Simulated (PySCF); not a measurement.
Run report: SiH, single-point calculation

The run: single-point calculation of SiH, multiplicity 2. Method and program: UKS-hse06/pcseg-2 (PySCF 2.14.0).

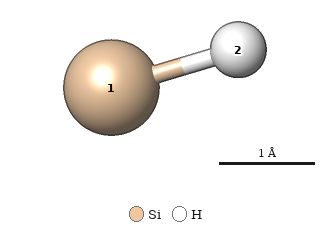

**Figure 1.** The structure (ball-and-stick view, seen at an oblique angle; atoms are numbered from 1 in the order of the input).

### The input
```python
from pyscf import gto, dft

mol = gto.M(
    atom='Si 0 0 0; H 0 0 1.435',
    basis='pcseg-2',
    charge=0,
    spin=1,
    verbose=4,
)
mf = dft.UKS(mol, xc='hse06')
mf.level_shift = 1.0
mf.kernel()
mf.dip_moment()
print('orbital energies (hartree):', [e[max(0, n-3):n+3].round(4) for e, n in zip(mf.mo_energy, mol.nelec)])
```

Run on 1 CPU thread, shared host.

Launch command:
```bash
OMP_NUM_THREADS=1 python input.py
```

### What the program printed
```
PySCF version 2.14.0

[INPUT] verbose = 4
[INPUT] num. atoms = 2
[INPUT] num. electrons = 15
[INPUT] charge = 0
[INPUT] spin (= nelec alpha-beta = 2S) = 1
[INPUT] symmetry False subgroup None
[INPUT] Mole.unit = angstrom
[INPUT] Symbol           X                Y                Z      unit          X                Y                Z       unit  Magmom
[INPUT]  1 Si     0.000000000000   0.000000000000   0.000000000000 AA    0.000000000000   0.000000000000   0.000000000000 Bohr   0.0
[INPUT]  2 H      0.000000000000   0.000000000000   1.435000000000 AA    0.000000000000   0.000000000000   2.711756988751 Bohr   0.0

nuclear repulsion = 5.16270449678049
number of shells = 7
number of NR pGTOs = 82
number of NR cGTOs = 48
basis = pcseg-2
ecp = {}

******** <class 'pyscf.dft.uks.UKS'> ********
method = UKS
initial guess = minao
damping factor = 0
level_shift factor = 1.0
DIIS = <class 'pyscf.scf.diis.CDIIS'>
diis_start_cycle = 1
diis_space = 8
diis_damp = 0
SCF conv_tol = 1e-09
SCF conv_tol_grad = None
SCF max_cycles = 50
direct_scf = True
direct_scf_tol = 1e-13
number electrons alpha = 8  beta = 7
XC library pyscf.dft.libxc version 7.0.0
    S. Lehtola, C. Steigemann, M. J.T. Oliveira, and M. A.L. Marques.,  SoftwareX 7, 1–5 (2018)
XC functionals = hse06
    J. Heyd, G. E. Scuseria, and M. Ernzerhof.,  J. Chem. Phys. 118, 8207 (2003)
    J. Heyd, G. E. Scuseria, and M. Ernzerhof.,  J. Chem. Phys. 124, 219906 (2006)
    A. V. Krukau, O. A. Vydrov, A. F. Izmaylov, and G. E. Scuseria.,  J. Chem. Phys. 125, 224106 (2006)
radial grids:
    Treutler-Ahlrichs [JCP 102, 346 (1995); DOI:10.1063/1.469408] (M4) radial grids

becke partition: Becke, JCP 88, 2547 (1988); DOI:10.1063/1.454033
pruning grids: <function nwchem_prune>
grids dens level: 3
symmetrized grids: False
atomic radii adjust function: <function treutler_atomic_radii_adjust>
small_rho_cutoff = 0
Set gradient conv threshold to 3.16228e-05
tot grids = 28992
init E= -289.780323462013

WARN: alpha nocc = 8  HOMO 0.535608467789105 >= LUMO 0.535608467789112

  beta  nocc = 7  HOMO = 0.205245414379434  LUMO = 0.535608467789104

WARN: HOMO 0.535608467789105 >= LUMO 0.535608467789104

cycle= 1 E= -289.871075141001  delta_E= -0.0908  |g|= 0.112  |ddm|= 0.766
  alpha nocc = 8  HOMO = -0.195245903291182  LUMO = 0.90166122489104
  beta  nocc = 7  HOMO = -0.265483754431013  LUMO = 0.86972175065136
  HOMO = -0.195245903291  LUMO = 0.869721750651  gap/eV = 28.97925
cycle= 2 E= -289.878917032894  delta_E= -0.00784  |g|= 0.0492  |ddm|= 0.0806
  alpha nocc = 8  HOMO = -0.187720656775769  LUMO = 0.911479672288097
  beta  nocc = 7  HOMO = -0.261214768615075  LUMO = 0.878157503811837
  HOMO = -0.187720656776  LUMO = 0.878157503812  gap/eV = 29.00402
cycle= 3 E= -289.880897283696  delta_E= -0.00198  |g|= 0.0276  |ddm|= 0.0528
  alpha nocc = 8  HOMO = -0.186567203243582  LUMO = 0.914278695491355
  beta  nocc = 7  HOMO = -0.260481801471126  LUMO = 0.879749812091688
  HOMO = -0.186567203244  LUMO = 0.879749812092  gap/eV = 29.01596
cycle= 4 E= -289.881603200568  delta_E= -0.000706  |g|= 0.0166  |ddm|= 0.0374
  alpha nocc = 8  HOMO = -0.186997670182786  LUMO = 0.91454142743204
  beta  nocc = 7  HOMO = -0.260823696514409  LUMO = 0.879478177394503
  HOMO = -0.186997670183  LUMO = 0.879478177395  gap/eV = 29.02029
cycle= 5 E= -289.881879724409  delta_E= -0.000277  |g|= 0.0103  |ddm|= 0.0249
  alpha nocc = 8  HOMO = -0.187143408468923  LUMO = 0.914721451135719
  beta  nocc = 7  HOMO = -0.261003205034465  LUMO = 0.879447417082035
  HOMO = -0.187143408469  LUMO = 0.879447417082  gap/eV = 29.02341
cycle= 6 E= -289.881991344439  delta_E= -0.000112  |g|= 0.00657  |ddm|= 0.0163
  alpha nocc = 8  HOMO = -0.186996288560131  LUMO = 0.914868370125063
  beta  nocc = 7  HOMO = -0.260882006530439  LUMO = 0.879660583437225
  HOMO = -0.18699628856  LUMO = 0.879660583437  gap/eV = 29.02521
cycle= 7 E= -289.88203838983  delta_E= -4.7e-05  |g|= 0.00428  |ddm|= 0.0108
  alpha nocc = 8  HOMO = -0.187072061872348  LUMO = 0.914728905586419
  beta  nocc = 7  HOMO = -0.260980681909196  LUMO = 0.879622834167497
  HOMO = -0.187072061872  LUMO = 0.879622834167  gap/eV = 29.02625
cycle= 8 E= -289.88205920785  delta_E= -2.08e-05  |g|= 0.00288  |ddm|= 0.00718
  alpha nocc = 8  HOMO = -0.187005427808097  LUMO = 0.914736285418639
  beta  nocc = 7  HOMO = -0.260941497967268  LUMO = 0.879691061709686
  HOMO = -0.187005427808  LUMO = 0.87969106171  gap/eV = 29.02629
cycle= 9 E= -289.882068896154  delta_E= -9.69e-06  |g|= 0.00198  |ddm|= 0.005
  alpha nocc = 8  HOMO = -0.187022024226836  LUMO = 0.914703663110892
  beta  nocc = 7  HOMO = -0.260948356354479  LUMO = 0.879664446276173
  HOMO = -0.187022024227  LUMO = 0.879664446276  gap/eV = 29.02602
cycle= 10 E= -289.882073610873  delta_E= -4.71e-06  |g|= 0.00139  |ddm|= 0.00356
  alpha nocc = 8  HOMO = -0.187018354900404  LUMO = 0.914705472702009
  beta  nocc = 7  HOMO = -0.260946397274514  LUMO = 0.879655305143659
  HOMO = -0.1870183549  LUMO = 0.879655305144  gap/eV = 29.02567
cycle= 11 E= -289.88207599314  delta_E= -2.38e-06  |g|= 0.000985  |ddm|= 0.00265
  alpha nocc = 8  HOMO = -0.187009204993357  LUMO = 0.914716470112619
  beta  nocc = 7  HOMO = -0.260933390104485  LUMO = 0.879662094305701
  HOMO = -0.187009204993  LUMO = 0.879662094306  gap/eV = 29.02560
cycle= 12 E= -289.882077239915  delta_E= -1.25e-06  |g|= 0.000713  |ddm|= 0.00201
  alpha nocc = 8  HOMO = -0.187027279359496  LUMO = 0.914701610080966
  beta  nocc = 7  HOMO = -0.260954054076384  LUMO = 0.879645285047976
  HOMO = -0.187027279359  LUMO = 0.879645285048  gap/eV = 29.02564
cycle= 13 E= -289.88207790829  delta_E= -6.68e-07  |g|= 0.000516  |ddm|= 0.00154
  alpha nocc = 8  HOMO = -0.187026750966696  LUMO = 0.914699756125966
  beta  nocc = 7  HOMO = -0.260956374321658  LUMO = 0.87964686062559
  HOMO = -0.187026750967  LUMO = 0.879646860626  gap/eV = 29.02567
cycle= 14 E= -289.882078275394  delta_E= -3.67e-07  |g|= 0.000378  |ddm|= 0.00118
  alpha nocc = 8  HOMO = -0.187020757875004  LUMO = 0.91470494328191
  beta  nocc = 7  HOMO = -0.260950963969044  LUMO = 0.879653733939742
  HOMO = -0.187020757875  LUMO = 0.87965373394  gap/eV = 29.02569
cycle= 15 E= -289.882078469667  delta_E= -1.94e-07  |g|= 0.000278  |ddm|= 0.000911
  alpha nocc = 8  HOMO = -0.187025364982171  LUMO = 0.91470092934216
  beta  nocc = 7  HOMO = -0.260956909308355  LUMO = 0.879649423797677
  HOMO = -0.187025364982  LUMO = 0.879649423798  gap/eV = 29.02570
cycle= 16 E= -289.882078576535  delta_E= -1.07e-07  |g|= 0.000206  |ddm|= 0.000701
  alpha nocc = 8  HOMO = -0.187027857291636  LUMO = 0.914699756630549
  beta  nocc = 7  HOMO = -0.260958517530515  LUMO = 0.879647096787867
  HOMO = -0.187027857292  LUMO = 0.879647096788  gap/eV = 29.02570
cycle= 17 E= -289.882078635809  delta_E= -5.93e-08  |g|= 0.000153  |ddm|= 0.00054
  alpha nocc = 8  HOMO = -0.187026436107574  LUMO = 0.914701487610476
  beta  nocc = 7  HOMO = -0.260957246019162  LUMO = 0.87964839411906
  HOMO = -0.187026436108  LUMO = 0.879648394119  gap/eV = 29.02570
cycle= 18 E= -289.882078668969  delta_E= -3.32e-08  |g|= 0.000114  |ddm|= 0.000415
  alpha nocc = 8  HOMO = -0.187027310426782  LUMO = 0.914700672254249
  beta  nocc = 7  HOMO = -0.260957498836973  LUMO = 0.879647577909388
  HOMO = -0.187027310427  LUMO = 0.879647577909  gap/eV = 29.02570
cycle= 19 E= -289.882078687652  delta_E= -1.87e-08  |g|= 8.58e-05  |ddm|= 0.000319
  alpha nocc = 8  HOMO = -0.187027397211683  LUMO = 0.914700447976394
  beta  nocc = 7  HOMO = -0.260957830996547  LUMO = 0.879647486867938
  HOMO = -0.187027397212  LUMO = 0.879647486868  gap/eV = 29.02570
cycle= 20 E= -289.882078698312  delta_E= -1.07e-08  |g|= 6.45e-05  |ddm|= 0.000245
  alpha nocc = 8  HOMO = -0.187027489720029  LUMO = 0.914700147920598
  beta  nocc = 7  HOMO = -0.260957813553457  LUMO = 0.879647404066294
  HOMO = -0.18702748972  LUMO = 0.879647404066  gap/eV = 29.02570
cycle= 21 E= -289.882078704395  delta_E= -6.08e-09  |g|= 4.87e-05  |ddm|= 0.000189
  alpha nocc = 8  HOMO = -0.187027111051158  LUMO = 0.914700514969537
  beta  nocc = 7  HOMO = -0.26095742237424  LUMO = 0.879647828826862
  HOMO = -0.187027111051  LUMO = 0.879647828827  gap/eV = 29.02570
cycle= 22 E= -289.882078707886  delta_E= -3.49e-09  |g|= 3.69e-05  |ddm|= 0.000145
  alpha nocc = 8  HOMO = -0.187027473314933  LUMO = 0.914700250529878
  beta  nocc = 7  HOMO = -0.260957810292425  LUMO = 0.879647532884482
  HOMO = -0.187027473315  LUMO = 0.879647532884  gap/eV = 29.02571
cycle= 23 E= -289.882078709885  delta_E= -2e-09  |g|= 2.8e-05  |ddm|= 0.000112
  alpha nocc = 8  HOMO = -0.187027722043545  LUMO = 0.914700083119335
  beta  nocc = 7  HOMO = -0.260958034283567  LUMO = 0.879647302916874
  HOMO = -0.187027722044  LUMO = 0.879647302917  gap/eV = 29.02571
cycle= 24 E= -289.882078696462  delta_E= 1.34e-08  |g|= 2.12e-05  |ddm|= 8.6e-05
  alpha nocc = 8  HOMO = -0.18702747501672  LUMO = 0.914700278009132
  beta  nocc = 7  HOMO = -0.260957876558669  LUMO = 0.879647550067505
  HOMO = -0.187027475017  LUMO = 0.879647550068  gap/eV = 29.02571
cycle= 25 E= -289.88207869712  delta_E= -6.58e-10  |g|= 1.61e-05  |ddm|= 6.59e-05
  alpha nocc = 8  HOMO = -0.187027053859088  LUMO = -0.0852990985382274
  beta  nocc = 7  HOMO = -0.260957297186804  LUMO = -0.120352196971076
  HOMO = -0.187027053859  LUMO = -0.120352196971  gap/eV = 1.81432
```

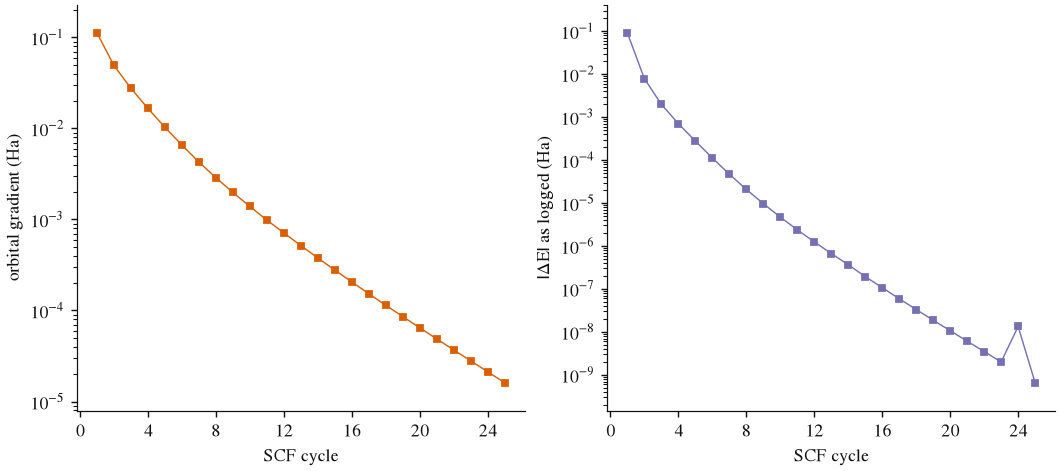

**Figure 2.** Convergence of the self-consistent field: orbital gradient and size of the energy change against the SCF cycle. The residual falls at every step.

```
Extra cycle  E= -289.882078689652  delta_E= 7.47e-09  |g|= 4.14e-06  |ddm|= 0.00019
converged SCF energy = -289.882078689652  <S^2> = 0.75485474  2S+1 = 2.0048489
Dipole moment(X, Y, Z, Debye): -0.00000,  0.00000,  0.47132
orbital energies (hartree): [array([-0.4996, -0.2753, -0.187 , -0.1336,  0.0319,  0.0926]), array([-3.6548, -0.4727, -0.261 , -0.1204, -0.0853,  0.0419])]
```

### Summary

```json
{"quantity": "outcome", "value": "converged"}
{"quantity": "SCF energy", "value": "−289.882079 hartree"}
{"quantity": "⟨S²⟩", "value": "0.755"}
{"quantity": "dipole moment", "value": "0.47 D"}
{"quantity": "wall time", "value": "7.4 s"}
```

Hardware used: one thread of Arm Neoverse V2. The machine was shared with other jobs.
